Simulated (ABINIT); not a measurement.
# Quasiparticle gap of KBr (Pm-3m) in ABINIT, part 2 of 2

Aim: the G0W0 gap of KBr (Pm-3m) on LDA, step by step.

ABINIT 10.8.3; LDA and many-body steps on it, plane waves. Known limits of the many-body steps: not at the basis limit; no spin-orbit coupling; coarse k mesh.

So far. Step 2 (Ground state): The gap is indirect, with the least direct gap 0.27 eV higher. Step 3 (Bands along the symmetry lines): The gap is 3.473 eV, as in the run before at this level.

## Step 4: Empty states on the mesh, 2×2×2 mesh, 55 bands

Level of this step: DFT, LDA, plane waves, norm-conserving pseudopotentials (ABINIT).

The sums over transitions need many empty states on a uniform mesh; this step solves for them.

The input, run.abi:

```
acell 3*1.0 Angstrom
rprim 
  4.043499000000 0.000000000000 0.000000000000
  0.000000000000 4.043499000000 0.000000000000
  0.000000000000 0.000000000000 4.043499000000
ntypat 2
znucl 19 35
natom 2
typat 1 2
xred 
  0.000000000000 0.000000000000 0.000000000000
  0.500000000000 0.500000000000 0.500000000000
pp_dirpath "pseudos"
pseudos "K.upf, Br.upf"
ecut 32
ngkpt 2 2 2
nshiftk 1
shiftk 0 0 0
kptopt 1
chksymbreak 0
iscf -2
irdden 1
istwfk *1
nband 55
nbdbuf 4
tolwfr 1e-09
nstep 60
prtvol 0
indata_prefix "in"
outdata_prefix "out"
tmpdata_prefix "tmp"
```

Started as:

```sh
> OMP_NUM_THREADS=1 mpirun -n 4 abinit run.abi > log
```

Numbers of over 12 decimals in the logs are rounded to 6 here.

What it wrote:

```text
.Version 10.8.3 of ABINIT. v10.8.2 released Aug 2026.

 Symmetries : space group Pm -3 m (#221); Bravais cP (primitive cubic)
[... echo of the input left out ...]
== DATASET  1 ==================================================================
-   mpi_nproc: 4, omp_nthreads: 1 (-1 if OMP is not activated)

--- !DatasetInfo
iteration_state: {dtset: 1, }
dimensions: {natom: 2, nkpt: 4, mband: 55, nsppol: 1, nspinor: 1, nspden: 1, mpw: 3900, }
cutoff_energies: {ecut:  32.0, pawecutdg:  -1.0, }
electrons: {nelect:   1.60000000E+01, charge:   0.00000000E+00, occopt:   1.00000000E+00, tsmear:   1.00000000E-02, }

 Real(R)+Recip(G) space primitive vectors, cartesian coordinates (Bohr,Bohr^-1):
 R(1)=  7.6411057  0.0000000  0.0000000  G(1)=  0.1308711  0.0000000  0.0000000
 R(2)=  0.0000000  7.6411057  0.0000000  G(2)=  0.0000000  0.1308711  0.0000000
 R(3)=  0.0000000  0.0000000  7.6411057  G(3)=  0.0000000  0.0000000  0.1308711
 Unit cell volume ucvol=  4.4613739E+02 bohr^3
 Angles (23,13,12)=  9.00000000E+01  9.00000000E+01  9.00000000E+01 degrees

 getcut: wavevector=  0.0000  0.0000  0.0000  ngfft=  40  40  40
         ecut(hartree)=     32.000   => boxcut(ratio)=   2.05572

--- Pseudopotential description ------------------------------------------------
- K Generated using ONCVPSP code by D. R. Hamann
- 19.00000   9.00000  180309                  znucl, zion, pspdat
12 -1012 2 -1 2170                            pspcod,pspxc,lmax,lloc,mmax
     nproj     2     2     2
  pspatm : epsatm=    8.21740868
         --- l  ekb(1:nproj) -->
             0   10.940065    0.829722
             1    4.437415    0.568178
             2   -3.386874   -1.066382
 pspatm: atomic psp has been read  and splines computed

- Br Generated using ONCVPSP code by D. R. Hamann
- 35.00000   7.00000  180309                  znucl, zion, pspdat
12 -1012 2 -1 1084                            pspcod,pspxc,lmax,lloc,mmax
     nproj     2     2     2
  pspatm : epsatm=   10.24179696
         --- l  ekb(1:nproj) -->
[...]
pspatm: atomic psp has been read  and splines computed

--------------------------------------------------------------------------------

================================================================================
 prteigrs : about to open file out_EIG
 Non-SCF case, kpt    1 (  0.00000  0.00000  0.00000), residuals and eigenvalues=
  5.12E-10  3.54E-10  1.81E-10  6.93E-10  8.51E-10  1.40E-10  2.90E-10  4.10E-10
  2.80E-10  1.95E-10  9.32E-10  9.28E-11  3.50E-10  8.86E-10  2.05E-10  4.21E-10
  2.78E-10  4.32E-10  6.29E-10  1.90E-10  5.12E-10  8.47E-10  2.27E-10  6.18E-10
[...]
5.70E-10  8.08E-10  4.77E-10  1.15E-07  4.84E-07  2.62E-07  1.02E-04
 -1.0065E+00 -4.3803E-01 -4.0435E-01 -4.0435E-01 -4.0435E-01  2.4475E-02
  2.4475E-02  2.4475E-02  1.6197E-01  2.3988E-01  2.3988E-01  3.8272E-01
  3.8272E-01  3.8272E-01  4.8103E-01  4.8103E-01  5.4582E-01  5.4582E-01
[...]
1.4238E+00  1.4238E+00  1.4238E+00  1.4285E+00  1.4285E+00  1.4285E+00
  1.4636E+00  1.4636E+00  1.4636E+00  1.5338E+00  1.5338E+00  1.5338E+00
  1.6078E+00
 prteigrs : prtvol=0 or 1, do not print more k-points.

--- !ResultsGS
iteration_state: {dtset: 1, }
comment   : Summary of ground state results
lattice_vectors:
- [  7.6411057,   0.0000000,   0.0000000, ]
- [  0.0000000,   7.6411057,   0.0000000, ]
- [  0.0000000,   0.0000000,   7.6411057, ]
lattice_lengths: [   7.64111,    7.64111,    7.64111, ]
lattice_angles: [ 90.000,  90.000,  90.000, ] # degrees, (23, 13, 12)
lattice_volume:   4.4613739E+02
convergence: {deltae:  0.000E+00, res2:  0.000E+00, residm:  9.914E-10, diffor:  0.000E+00, }
etotal    :  -4.58274538E+01
entropy   :   0.00000000E+00
fermie    :   3.43260101E-02
cartesian_stress_tensor: null
pressure_GPa: null
xred      :
- [  0.0000E+00,   0.0000E+00,   0.0000E+00,  K]
- [  5.0000E-01,   5.0000E-01,   5.0000E-01, Br]
cartesian_forces: null
force_length_stats: {min: null, max: null, mean: null, }

 Integrated electronic density in atomic spheres:
 ------------------------------------------------
 Atom  Sphere_radius  Integrated_density
[...]
================================================================================

 ----iterations are completed or convergence reached----

 Mean square residual over all n,k,spin=   47.463E-11; max=  99.142E-11
 reduced coordinates (array xred) for    2 atoms
       0.000000000000      0.000000000000      0.000000000000
       0.500000000000      0.500000000000      0.500000000000

 cartesian coordinates (angstrom) at end:
    1      0.000000     0.000000     0.000000
    2      2.021749     2.021749     2.021749
 length scales=  1.889726125908  1.889726125908  1.889726125908 bohr
              =  1.000000000000  1.000000000000  1.000000000000 angstroms
 prteigrs : about to open file out_EIG
 Eigenvalues (hartree) for nkpt=   4  k points:
 kpt#   1, nband= 55, wtk=  0.12500, kpt=  0.0000  0.0000  0.0000 (reduced coord)
[...]
1.10569    1.10569    1.10569    1.11747    1.11747    1.19457    1.19457    1.19457
   1.19610    1.40974    1.42375    1.42375    1.42375    1.42847    1.42847    1.42847
   1.46362    1.46362    1.46362    1.53376    1.53376    1.53376    1.60778
 prteigrs : prtvol=0 or 1, do not print more k-points.

== END DATASET(S) ==============================================================
================================================================================

 -outvars: echo values of variables after computation  --------
            nband          55
             nkpt           4
          spgroup         221
 [... the other variables as echoed above ...]

 Calculation completed.
```

It took 12 s on 4 MPI ranks of Arm Neoverse V1, shared host; peak memory 0.26 GiB.

This step gave:

```
gap                                                           : 3.473 eV
k of the valence top                                          : 0.5, 0.5, 0
k of the conduction bottom                                    : 0, 0, 0
least direct gap                                              : 3.741 eV
k points computed                                             : 4
lowest point of the top converged band, above the valence top : 37.99 eV
```

On this mesh the gap is 3.473 eV.

## Step 5: Screening, 2×2×2 mesh, 51 bands, screening to 106.1 eV

The RPA dielectric matrix is built and inverted for each q.

This step: RPA screening on LDA, plane waves, norm-conserving pseudopotentials.

Edit run.abi of step 4 so:

```diff
@@ -20,10 +20,11 @@
 chksymbreak 0
-iscf -2
-irdden 1
 istwfk *1
-nband 55
-nbdbuf 4
-tolwfr 1e-09
-nstep 60
-prtvol 0
+occopt 1
+irdwfk 1
+optdriver 3
+nband 51
+ecuteps 3.9
+inclvkb 2
+awtr 1
+symchi 1
 indata_prefix "in"
```

What it wrote:

```text
.Version 10.8.3 of ABINIT. v10.8.2 released Aug 2026.

 Symmetries : space group Pm -3 m (#221); Bravais cP (primitive cubic)
[... echo of the input left out ...]
== DATASET  1 ==================================================================
-   mpi_nproc: 4, omp_nthreads: 1 (-1 if OMP is not activated)

--- !DatasetInfo
iteration_state: {dtset: 1, }
dimensions: {natom: 2, nkpt: 4, mband: 51, nsppol: 1, nspinor: 1, nspden: 1, mpw: 3900, }
cutoff_energies: {ecut:  32.0, pawecutdg:  -1.0, }
electrons: {nelect:   1.60000000E+01, charge:   0.00000000E+00, occopt:   1.00000000E+00, tsmear:   1.00000000E-02, }

 SCREENING: Calculation of the susceptibility and dielectric matrices

 Based on a program developped by R.W. Godby, V. Olevano, G. Onida, and L. Reining.
 Incorporated in ABINIT by V. Olevano, G.-M. Rignanese, and M. Torrent.
.Using double precision arithmetic ; gwpc =  8

[... cell and pseudopotentials left out ...]
--------------------------------------------------------------------------------

 ==== K-mesh for the wavefunctions ====
 Number of points in the irreducible wedge :     4
[... list of points left out ...]
 Together with 48 symmetry operations and time-reversal symmetry
 yields     8 points in the full Brillouin Zone.

 ==== Q-mesh for the screening function ====
 Number of points in the irreducible wedge :     4
[... list of points left out ...]
 Together with 48 symmetry operations and time-reversal symmetry
 yields     8 points in the full Brillouin Zone.

 setmesh: FFT mesh size selected  =    27x   27x   27
          total number of points  =        19683

 vcoul_init : cutoff-mode = AUXILIARY_FUNCTION
 q-points for optical limit:   1
     1)      0.000010    0.000020    0.000030

- screening: taking advantage of time-reversal symmetry
- Maximum band index for partially occupied states nbvw = 8
- Remaining bands to be divided among processors   nbcw = 43
- Number of bands treated by each node ~10

 Number of electrons calculated from density =   16.0000; Expected =   16.0000
 average of density, n =  0.035863
 r_s =    1.8811
 omega_plasma =   18.2676 [eV]

 calculating chi0 at frequencies [eV] :
  1    0.000000E+00    0.000000E+00
  2    0.000000E+00    1.826759E+01

--------------------------------------------------------------------------------
  q-point number  1        q = ( 0.000000, 0.000000, 0.000000) [r.l.u.]
--------------------------------------------------------------------------------
[... chi0 elements left out ...]
 For q-point:  0.000010 0.000020 0.000030
  dielectric constant =   3.7633
  dielectric constant without local fields =   4.4189

  Average fulfillment of the sum rule on Im[epsilon] for q-point    1 :     59.99  [%]
[... wings left out ...]
  q-point number  2        q = ( 0.500000, 0.000000, 0.000000) [r.l.u.]
--------------------------------------------------------------------------------
[... chi0 elements left out ...]
  Average fulfillment of the sum rule on Im[epsilon] for q-point    2 :     70.48  [%]

 [... 2 further q-points ...]
```

It took 3.3 s on 4 MPI ranks; peak memory 0.42 GiB.

Numbers from this step:

```
ε∞ with local fields, on this mesh, along the program's q direction : 3.763
the same without local fields                                       : 4.419
plasma frequency                                                    : 18.27 eV
plane waves in the screening matrix                                 : 171
```

Local fields lower ε∞ by 15 %. On a Γ-centred mesh this coarse the value itself is usually too large, while a short band sum pulls it down.

## Step 6: Self-energy, 2×2×2 mesh, 51 bands, screening to 106.1 eV

The self-energy is evaluated for the states that the input lists, and the levels follow from it, in one-shot runs by the linearised quasiparticle equation.

This step: G0W0 on LDA, plane waves, norm-conserving pseudopotentials.

Edit run.abi of step 5 so:

```diff
@@ -23,8 +23,17 @@
 irdwfk 1
-optdriver 3
+optdriver 4
 nband 51
+gwcalctyp 0
+ecutsigx 32
+symsigma 1
+nkptgw 2
+kptgw 
+  0.5000000000 0.5000000000 0.0000000000
+  0.0000000000 0.0000000000 0.0000000000
+bdgw 
+  6 10
+  6 11
 ecuteps 3.9
-inclvkb 2
-awtr 1
-symchi 1
+irdscr 1
+ppmodel 1
 indata_prefix "in"
```

What it wrote:

```text
.Version 10.8.3 of ABINIT. v10.8.2 released Aug 2026.

 Symmetries : space group Pm -3 m (#221); Bravais cP (primitive cubic)
[... echo of the input left out ...]
== DATASET  1 ==================================================================
-   mpi_nproc: 4, omp_nthreads: 1 (-1 if OMP is not activated)

--- !DatasetInfo
iteration_state: {dtset: 1, }
dimensions: {natom: 2, nkpt: 4, mband: 51, nsppol: 1, nspinor: 1, nspden: 1, mpw: 3900, }
cutoff_energies: {ecut:  32.0, pawecutdg:  -1.0, }
electrons: {nelect:   1.60000000E+01, charge:   0.00000000E+00, occopt:   1.00000000E+00, tsmear:   1.00000000E-02, }

 SIGMA: Calculation of the GW corrections

 Based on a program developped by R.W. Godby, V. Olevano, G. Onida, and L. Reining.
 Incorporated in ABINIT by V. Olevano, G.-M. Rignanese, and M. Torrent.
.Using double precision arithmetic ; gwpc =  8

[... cell and pseudopotentials left out ...]
--------------------------------------------------------------------------------

 ==== K-mesh for the wavefunctions ====
 Number of points in the irreducible wedge :     4
[... list of points left out ...]
 Together with 48 symmetry operations and time-reversal symmetry
 yields     8 points in the full Brillouin Zone.

 ==== Q-mesh for screening function ====
 Number of points in the irreducible wedge :     4
[... list of points left out ...]
 Together with 48 symmetry operations and time-reversal symmetry
 yields     8 points in the full Brillouin Zone.

 vcoul_init : cutoff-mode = AUXILIARY_FUNCTION
 q-points for optical limit:   1
     1)      0.000010    0.000020    0.000030
 setmesh: FFT mesh size selected  =    40x   40x   40
          total number of points  =        64000

 Number of electrons calculated from density =   16.0000; Expected =   16.0000
 average of density, n =  0.035863
 r_s =    1.8811
 omega_plasma =   18.2676 [eV]

 === KS Band Gaps ===
  >>>> For spin  1
   Minimum direct gap =   3.7415 [eV], located at k-point      :   0.0000  0.0000  0.0000
   Fundamental gap    =   3.4734 [eV], Top of valence bands at :   0.5000  0.5000  0.0000
                                       Bottom of conduction at :   0.0000  0.0000  0.0000
 SIGMA fundamental parameters:
 PLASMON POLE MODEL  1
 number of plane-waves for SigmaX                 3887
 number of plane-waves for SigmaC and W            171
 number of plane-waves for wavefunctions          3887
 number of bands                                    51
 number of independent spin polarizations            1
 number of spinorial components                      1
 number of k-points in IBZ                           4
 number of q-points in IBZ                           4
 number of symmetry operations                      48
 number of k-points in BZ                            8
 number of q-points in BZ                            8
 number of frequencies for dSigma/dE                 9
 frequency step for dSigma/dE [eV]                0.25
 number of omega for Sigma on real axis              0
 max omega for Sigma on real axis  [eV]           0.00
 zcut for avoiding poles [eV]                     0.10

 EPSILON^-1 parameters (SCR file):
 dimension of the eps^-1 matrix on file            171
 dimension of the eps^-1 matrix used               171
 number of plane-waves for wavefunctions          3887
 number of bands                                    51
 number of q-points in IBZ                           4
 number of frequencies                               2
 number of real frequencies                          1
 number of imag frequencies                          1

 matrix elements of self-energy operator (all in [eV])

 Perturbative Calculation

--- !SelfEnergy_ee
iteration_state: {dtset: 1, }
kpoint     : [   0.500,    0.500,    0.000, ]
spin       : 1
KS_gap     :    4.912
QP_gap     :    7.296
Delta_QP_KS:    2.384
data: !SigmaeeData |
     Band     E0 <VxcDFT>   SigX SigC(E0)      Z dSigC/dE  Sig(E)    E-E0       E
        6  -0.485 -11.786 -15.596   2.382   0.803  -0.245 -12.933  -1.147  -1.632
        7  -0.485 -11.786 -15.596   2.382   0.803  -0.245 -12.933  -1.147  -1.632
        8   0.934 -12.877 -16.623   2.484   0.806  -0.240 -13.894  -1.017  -0.083
        9   5.846  -7.855  -3.158  -3.081   0.846  -0.183  -6.488   1.367   7.213
       10   7.173  -9.021  -3.831  -3.090   0.843  -0.186  -7.250   1.771   8.944

--- !SelfEnergy_ee
iteration_state: {dtset: 1, }
kpoint     : [   0.000,    0.000,    0.000, ]
spin       : 1
KS_gap     :    3.741
QP_gap     :    6.039
Delta_QP_KS:    2.298
data: !SigmaeeData |
     Band     E0 <VxcDFT>   SigX SigC(E0)      Z dSigC/dE  Sig(E)    E-E0       E
        6   0.666 -12.659 -16.413   2.455   0.806  -0.241 -13.706  -1.047  -0.381
        7   0.666 -12.659 -16.413   2.455   0.806  -0.241 -13.706  -1.047  -0.381
        8   0.666 -12.659 -16.413   2.455   0.806  -0.241 -13.706  -1.047  -0.381
        9   4.407  -7.880  -3.262  -3.138   0.845  -0.184  -6.630   1.251   5.658
       10   6.528  -8.328  -3.363  -3.058   0.845  -0.183  -6.716   1.612   8.140
       11   6.528  -8.328  -3.363  -3.058   0.845  -0.183  -6.716   1.612   8.140

== END DATASET(S) ==============================================================
================================================================================

 -outvars: echo values of variables after computation  --------
           etotal      0.0000000000E+00
            nband          51
             nkpt           4
          spgroup         221
 [... the other variables as echoed above ...]

 Calculation completed.
```

The job ended after 3.6 s (4 MPI ranks; peak memory 0.47 GiB; 14 s of CPU time).

Numbers from this step:

```yaml
g0w0_gap_on_the_points_computed: 5.741 eV
starting_gap_on_the_mesh: 3.473 eV
k_of_the_valence_top: 0.5, 0.5, 0
k_of_the_conduction_bottom: 0, 0, 0
z_at_the_valence_top: 0.806
z_at_the_conduction_bottom: 0.845
least_direct_g0w0_gap_on_the_computed_points: 6.039 eV
```

The gap on the mesh goes from 3.47 eV to 5.74 eV, a correction of +2.27 eV.

Limits: finite bands, cutoff and mesh; no spin-orbit coupling; coarse k mesh. v1 is the top filled band, c1 the lowest empty one. Levels before and after the correction, in eV, zero at the valence-band top of each column:

```
           conduction bottom  valence top
Kohn-Sham               3.47         0.00
     G0W0               5.74         0.00
```

```
                       level  energy (eV)
Kohn-Sham  (0.5 0.5 0) v3-v2       -1.420
Kohn-Sham     (0.5 0.5 0) v1        0.000
Kohn-Sham     (0.5 0.5 0) c1        4.912
Kohn-Sham     (0.5 0.5 0) c2        6.239
Kohn-Sham            Γ v3-v1       -0.268
Kohn-Sham               Γ c1        3.473
Kohn-Sham            Γ c2-c3        5.593
     G0W0  (0.5 0.5 0) v3-v2       -1.549
     G0W0     (0.5 0.5 0) v1        0.000
     G0W0     (0.5 0.5 0) c1        7.296
     G0W0     (0.5 0.5 0) c2        9.027
     G0W0            Γ v3-v1       -0.298
     G0W0               Γ c1        5.741
     G0W0            Γ c2-c3        8.223
```

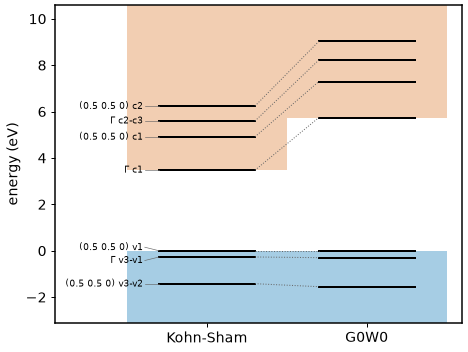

Levels before and after the correction. Shaded: valence and conduction bands.

## Step 7: Where the time went

Times are wall times on 4 MPI ranks of Arm Neoverse V1, shared host, good to a factor of about two.

```
                          step   time  share  memory (GiB)
                  ground state    9 s   20 %          0.29
bands along the symmetry lines   16 s   36 %          0.29
      empty states on the mesh   12 s   28 %          0.26
                     screening  3.3 s    7 %          0.42
                   self-energy  3.6 s    8 %          0.47
```

## Step 8: Outcome

* LDA gap: 3.47 eV, indirect
* G0W0 gap on the mesh: 5.74 eV
* GW settings: 2×2×2 mesh, 51 bands, screening to 106.1 eV, Godby-Needs plasmon pole
* known limits: not at the basis limit; no spin-orbit coupling; coarse k mesh

In words: G0W0 moves the gap on the mesh from 3.47 eV to 5.74 eV (+2.27 eV), with Z of 0.81 and 0.84 at the edges. Local fields lower the RPA ε∞ on this mesh from 4.42 to 3.76; a Γ-centred mesh this coarse tends to raise both, most where the direct gap is narrow, while a short band sum lowers them. Only 2 of the mesh's irreducible points were corrected, so a valley elsewhere could overtake. Bands and cutoff are finite, so the gap is not at the basis limit. The miss can reach some tenths of an eV and take either sign; the mesh is an error of its own. In the G0W0 run levels were corrected at 2 k points alone, so a gap called «on the mesh» is the least over those, and an edge elsewhere would be missed. The 2×2×2 mesh is coarse for this cell, which bears on the long-range parts of exchange and screening. The many-body steps are scalar-relativistic: spin-orbit coupling is not in them.

[Paths, hosts, dates, memory and timing lines, banners, echoed tables and standing remarks are left out of the program output.]

[Logs are printed without paths, hosts, clocks, repeated set-up lines and the standing remarks that a program may print on its own settings, such as how far it seeks lower states.]

[Runs of the session that timed out or met a known fault of the program may be left out.]

[Hosts, paths, dates, database ids (printed as entryN), source tags and the programs' standing remarks are cut or masked in the printed files.]

[G0W0 gaps are taken among the corrected bands and points alone; a level outside them can change the order at an edge.]

[Where the unnamed code stands beside ABINIT at settings called matched, ABINIT's density can come from a denser mesh and the files from another edition; pairs whose starting gaps differed by over 0.03 eV were left out, so agreement reads better than it is.]
